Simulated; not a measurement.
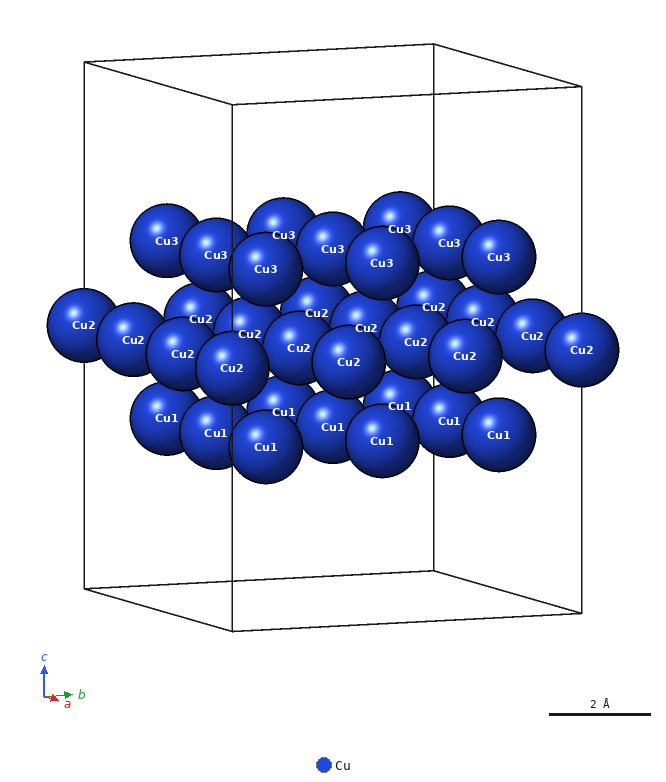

Fig. 1: The structure as given in the input (spheres-only view of the 3 × 3 repeat of the cell, with the vacuum cut short, seen slightly off an axis; atoms are numbered from 1 in the order of the input).

**Run report: Cu, single-point calculation**

Cu (slab, 3 atoms in the cell), computed with DFT, PBE, dispersion d3bj, plane waves, PAW, PAW set soft_1, no spin polarisation.

The structure derives from an entry of the Crystallography Open Database. Figures and captions count atoms from 1; the log counts them from 0 in places.

### Input
```yaml
crystal:
  lattice:
    - [2.5189143994, 0.0, 0.0]
    - [0.0, 2.5189143994, 0.0]
    - [0.0, 0.0, 17.5622829061]
  atoms:
    - { symbol: Cu, position: [0.5, 0.5, 0.3985814394] }
    - { symbol: Cu, position: [0.0, 0.0, 0.5] }
    - { symbol: Cu, position: [0.5, 0.5, 0.6014185606] }
basis:
  ecutwfc: "700 eV"
kpoints:
  mp_grid: { grid: [6, 6, 1] }
hamiltonian:
  xc: pbe
  pseudopotentials: { kind: paw, paw: { folder: soft_1 } }
  dispersion: d3bj
scf:
  occupations: { method: gaussian, width: 0.1 }
output:
  forces: true
  eigenvalues: true
efield:
  axis: 3
  dipole_correction: true
  ramp_width: 0.04
```

Machine: 4 threads of Arm Neoverse V1, 24 GiB of memory available, shared host.

Run as:
```bash
dft run input.yaml --threads 4 --pin off --max-ram 12288MiB --backend cpu --events-out ev --progress --plain --runs-dir out
```

### Log
```
Engine: dft, aarch64-unknown-linux-gnu
Pseudopotentials: kind: paw
Pseudopotential: Cu, paw, valence charge 19, recommended cutoff 420 eV (normal), [file]
Functional definition: PBE
  parameter kappa = 0.804
  parameter beta = 0.06672455060314922
  exchange = pbe_x(kappa = kappa, mu = beta*pi^2/3)
  correlation = pbe_c(beta = beta)
Crystal: 3 atoms, lattice volume = 111.431 Å³
Basis set: ecut = 700 eV, 4739 PW (Γ), exchange–correlation on 48×48×320 points (8 copies of the dense FFT grid, shifted against one another)
Bands: 35, of which v1, the nominal top of the filled ones, is band 29 counted from 1 (28 counted from 0)
Symmetry: 8 space group operations
k-points: 10 of 36
Non-local potential: Cu, projectors of the file, l = 0: 3, l = 1: 2, l = 2: 3, l = 3: 1
PAW form: soft (Blöchl's): semilocal exchange-correlation on the pseudo side does not see the compensation charge
PAW one-centre angular grid: Cu, 590 points (default); XC on 64 Gauss nodes
Initial density: superposition of atomic densities (neutral atoms: chi_scale 0, normalization atom)
Initial wavefunctions: pseudopotential atomic-orbital guess
Functional: x = pbe(κ = 0.804, μ = 0.2195149727645171), c = pbe(β = 0.06672455060314922)
SCF iter   1: F=—  HF=-19877.779382 eV  |F-HF|=—  |Δ(HF+E_count)|=         —  Δρ=1.36e-1  dr2=1.26e1  ethr=3.10e-3  p=0.000 e·Å  D=8.21e-14 V/Å  ΔV_dip=-0.00 eV  dr2_dipole=1.10e-9  V_vac-E_F(+/−)=4.36/4.36 eV  ⟨swp⟩=8.3  Hψ=1621  notcnv=0
efield: sawtooth ramp at fractional position 0.9800 (placed from the atoms, in the widest stretch of the axis that holds none; the zero of the levels goes with the place), width 0.0400; the density the first Hamiltonian is built on has a dipole p = 0.000 e·Å; the dipole correction subtracts the counter field D = 8.21e-14 V/Å, which shifts the + side's vacuum level by -0.00 eV against the − side's; the planar-averaged density in the ramp window peaks in size at 5.0e-7 e/Å³
preconditioner: auto → LDOS  [insulator: Δε(μ)=0.269 eV  Ē_g=7.599 eV  σ=0.100 eV  W_gap=0.64  n_scr=12 (ndim 8)  ℏωp=20.2 eV  f_vac=0.621  D(μ)=0.94/eV (n_scr^D=6)  ε∞_Penn≈8.1  β→1.0]
SCF iter   2: F=—  HF=-19890.923051 eV  |F-HF|=—  |Δ(HF+E_count)|=    1.31e1  Δρ=2.73e-1  dr2=4.35e1  ethr=3.10e-3  p=-0.000 e·Å  D=-9.57e-5 V/Å  ΔV_dip=0.00 eV  dr2_dipole=1.54e-6  V_vac-E_F(+/−)=4.73/4.73 eV  ⟨swp⟩=4.0  Hψ=1157  notcnv=0  defer=19  recentre
SCF iter   3: F=—  HF=-19875.683152 eV  |F-HF|=—  |Δ(HF+E_count)|=    1.52e1  Δρ=3.96e-2  dr2=1.10e0  ethr=3.10e-3  p=-0.000 e·Å  D=-2.03e-5 V/Å  ΔV_dip=0.00 eV  dr2_dipole=7.20e-8  V_vac-E_F(+/−)=4.86/4.86 eV  ⟨swp⟩=4.0  Hψ=1021  notcnv=0  defer=19
SCF iter   4: F=—  HF=-19875.455603 eV  |F-HF|=—  |Δ(HF+E_count)|=   2.28e-1  Δρ=9.14e-3  dr2=5.53e-2  ethr=1.93e-3  p=-0.000 e·Å  D=-1.03e-5 V/Å  ΔV_dip=0.00 eV  dr2_dipole=5.71e-9  V_vac-E_F(+/−)=4.97/4.97 eV  ⟨swp⟩=2.1  Hψ=630  notcnv=0  defer=18
SCF iter   5: F=—  HF=-19875.453837 eV  |F-HF|=—  |Δ(HF+E_count)|=   1.77e-3  Δρ=3.16e-3  dr2=7.25e-3  ethr=9.70e-5  p=-0.000 e·Å  D=-1.36e-5 V/Å  ΔV_dip=0.00 eV  dr2_dipole=5.57e-10  V_vac-E_F(+/−)=4.94/4.94 eV  ⟨swp⟩=2.1  Hψ=553  notcnv=0  defer=18
SCF iter   6: F=—  HF=-19875.456723 eV  |F-HF|=—  |Δ(HF+E_count)|=   2.89e-3  Δρ=4.32e-3  dr2=1.31e-2  ethr=1.27e-5  p=0.000 e·Å  D=9.19e-6 V/Å  ΔV_dip=-0.00 eV  dr2_dipole=3.11e-8  V_vac-E_F(+/−)=4.87/4.87 eV  ⟨swp⟩=2.6  Hψ=659  notcnv=0  defer=18
SCF iter   7: F=—  HF=-19875.455045 eV  |F-HF|=—  |Δ(HF+E_count)|=   1.68e-3  Δρ=1.32e-3  dr2=1.43e-3  ethr=1.27e-5  p=-0.000 e·Å  D=-4.46e-6 V/Å  ΔV_dip=0.00 eV  dr2_dipole=6.15e-9  V_vac-E_F(+/−)=4.87/4.87 eV  ⟨swp⟩=2.4  Hψ=487  notcnv=0  defer=18
SCF iter   8: F=—  HF=-19875.454940 eV  |F-HF|=—  |Δ(HF+E_count)|=   1.04e-4  Δρ=1.96e-4  dr2=4.69e-5  ethr=2.52e-6  p=0.000 e·Å  D=1.15e-5 V/Å  ΔV_dip=-0.00 eV  dr2_dipole=9.74e-9  V_vac-E_F(+/−)=4.85/4.85 eV  ⟨swp⟩=2.2  Hψ=471  notcnv=0  defer=18
SCF iter   9: F=—  HF=-19875.455025 eV  |F-HF|=—  |Δ(HF+E_count)|=   8.44e-5  Δρ=2.59e-4  dr2=4.53e-5  ethr=8.23e-8  p=-0.000 e·Å  D=-4.71e-5 V/Å  ΔV_dip=0.00 eV  dr2_dipole=5.03e-8  V_vac-E_F(+/−)=4.84/4.84 eV  ⟨swp⟩=2.7  Hψ=669  notcnv=0  defer=18
SCF iter  10: F=—  HF=-19875.455017 eV  |F-HF|=—  |Δ(HF+E_count)|=   7.69e-6  Δρ=7.48e-5  dr2=5.55e-6  ethr=7.95e-8  p=0.000 e·Å  D=3.03e-6 V/Å  ΔV_dip=-0.00 eV  dr2_dipole=7.07e-10  V_vac-E_F(+/−)=4.83/4.83 eV  ⟨swp⟩=2.0  Hψ=472  notcnv=0  defer=18
SCF iter  11: F=—  HF=-19875.455018 eV  |F-HF|=—  |Δ(HF+E_count)|=   6.42e-7  Δρ=4.87e-5  dr2=2.53e-6  ethr=9.73e-9  p=0.000 e·Å  D=5.99e-7 V/Å  ΔV_dip=-0.00 eV  dr2_dipole=7.30e-11  V_vac-E_F(+/−)=4.83/4.83 eV  ⟨swp⟩=2.1  Hψ=470  notcnv=0  defer=18
SCF iter  12: F=-19875.455018 eV  HF=-19875.455018 eV  |F-HF|=7.11e-8  |Δ(HF+E_count)|=   1.00e-7  Δρ=6.66e-6  dr2=3.83e-8  ethr=1.75e-10  p=0.000 e·Å  D=1.97e-7 V/Å  ΔV_dip=-0.00 eV  dr2_dipole=9.81e-12  V_vac-E_F(+/−)=4.83/4.83 eV  ⟨swp⟩=11.6  Hψ=1871  notcnv=0
SCF 1 converged in 12 iterations: F = -19875.455018 eV  dr2 = 3.83e-8
  greatest PAW one-centre occupation: 1.000 electrons in one spin orbital (limit 2), on the Cu atom at site 2 (counted from 0), in its partial waves of l = 0
```

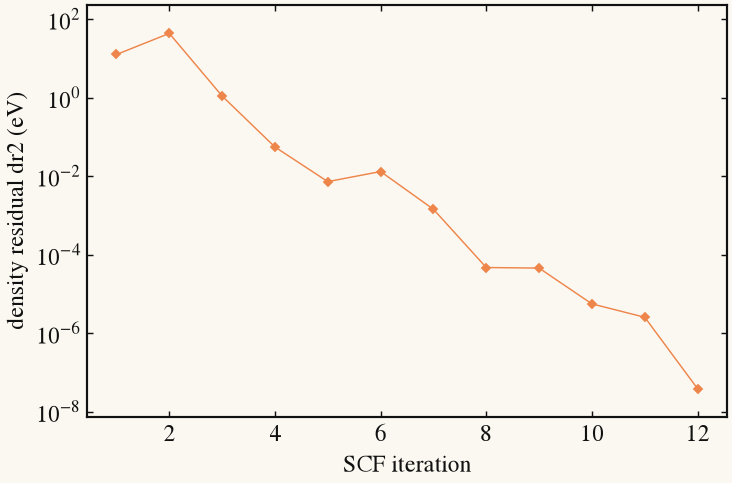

Fig. 2: Convergence of the self-consistent field: density residual dr2 against the SCF iteration. The residual comes down, with one marked jump up, by a factor of about 3, at step 2.

```
SCF converged after 12 iterations
Free energy (F): -19875.455018 eV
Harris-Foulkes:  -19875.455018 eV  (|F-HF|=7.11e-8)
Internal energy: -19875.443900 eV  (E = F + TS)
E sigma→0 (E₀):  -19875.449459 eV
Entropy (-TS):   -0.011118 eV (-3.706 meV/atom)
Fermi energy:    1.944119 eV
Dipole field:    D = -0.000005 V/Å  (p = -0.000003 e·Å, saw-weighted, corrected)
Work function:   Φ+ = 4.8305 eV   Φ− = 4.8304 eV
Levels:          The Fermi level and band energies are counted from a zero that moves with the ramp; work functions are not
--- Per-component energies (eV) ---
  E_band       = -1907.652215
  E_kinetic    = 783.538835
  E_local      = -81422.548623  (includes V_loc(G=0)·N_el)
  E_nonlocal   = 2681.912923
  E_hartree    = 39277.993719
  E_xc         = -204.347562
  E_vxc        = -263.632613  (∫ρ·V_xc dr)
  E_paw        = -5454.787620  (= ΣΔE_a)
  E_vpaw       = -2242.908039  (= ΣTr[D̂ρ^β])
  E_aug_tail   = 0.000633  (compensation charges beyond the density's cutoff)
  E_efield     = 0.000000  (sawtooth field / dipole correction)
  E_vefield    = 0.000000  (∫n·V_field dr)
  E_ewald      = 24463.888583
  E_disp       = -1.094788  (pairwise vdW)
  E_smearing   = -0.011118  (= −TS)
  E_closure    = 0.000000  (closes the sum)
  Σ components = -19875.455018   (vs F -19875.455018, Δ=0.00e0)
--- Forces (eV/Å), atoms counted from 1 ---
  atom   1  Cu    -0.00000000     0.00000000    -0.11176022
  atom   2  Cu    -0.00000000     0.00000000    -0.00000177
  atom   3  Cu    -0.00000000     0.00000000     0.11176710
  max |Σ_I F_I| component: 5.10e-6 eV/Å
--- Band table (eV; the first three rows and the last of 10) ---
  k-point 0: bands = ["-110.7376", "-110.1952", "-110.1951", "-68.0941", "-68.0941", "-68.0768", "-67.5589", "-67.5589", "-67.5584", "-67.5584", "-67.5402", "-67.5364", "-6.6746", "-4.0753", "-2.8597", "-2.3290", "-1.4663", "-1.1232", "-0.7735", "-0.7735", "-0.3951", "-0.2423", "-0.1120", "0.1182", "0.1182", "0.4954", "0.5521", "0.5521", "0.5706", "1.0189", "3.0768", "6.3439", "7.0380", "7.9008", "10.0980"]
  k-point 1: bands = ["-110.7361", "-110.1938", "-110.1936", "-68.1113", "-68.0926", "-68.0751", "-67.5753", "-67.5751", "-67.5576", "-67.5572", "-67.5382", "-67.5358", "-6.0129", "-3.5294", "-2.5059", "-2.1472", "-1.3719", "-0.9723", "-0.9242", "-0.7343", "-0.4036", "-0.3908", "-0.2881", "-0.1081", "0.1805", "0.2352", "0.3000", "0.4377", "0.5990", "1.8738", "4.2119", "6.9799", "7.7409", "8.5095", "10.7813"]
  k-point 2: bands = ["-110.7331", "-110.1908", "-110.1908", "-68.1456", "-68.0897", "-68.0718", "-67.6091", "-67.6071", "-67.5550", "-67.5549", "-67.5346", "-67.5341", "-4.2932", "-2.7631", "-2.1091", "-1.5977", "-1.0703", "-0.8504", "-0.8303", "-0.7574", "-0.7110", "-0.4778", "-0.2620", "0.0205", "0.1675", "0.2685", "0.4617", "0.5020", "0.5562", "3.4953", "6.4651", "6.4704", "8.9148", "8.9590", "9.8635"]
  k-point 9: bands = ["-110.7258", "-110.1836", "-110.1836", "-68.1553", "-68.1553", "-68.0614", "-67.6196", "-67.6196", "-67.6184", "-67.6184", "-67.5285", "-67.5282", "-2.8037", "-2.3193", "-2.1973", "-2.1973", "-1.7486", "-1.0000", "-1.0000", "0.1561", "0.1697", "0.1866", "0.1866", "0.4263", "0.4591", "0.9484", "0.9488", "4.9711", "4.9711", "8.2136", "8.2136", "9.8633", "10.0690", "11.3382", "11.4811"]
```

### Key numbers

| quantity | value |
| --- | --- |
| outcome | converged |
| electrons treated | 57 |
| free energy | −19875.4550 eV |
| Fermi energy | 1.944 eV |
| gap on the k-point mesh | none (metallic) |
| largest force (length of the vector) | 0.112 eV/Å |
| wall time | 2.7 s (CPU time 9.7 s) |
| peak memory | 0.48 GiB |

### Notes

Settings chosen away from the usual ones: basis.ecutwfc set to 700 eV (from 420); kpoints.mp_grid.grid set to [6, 6, 1] (from [11, 11, 1]). These settings are looser than, or depart from, a standard set-up, so the numbers are not reference values for this system.
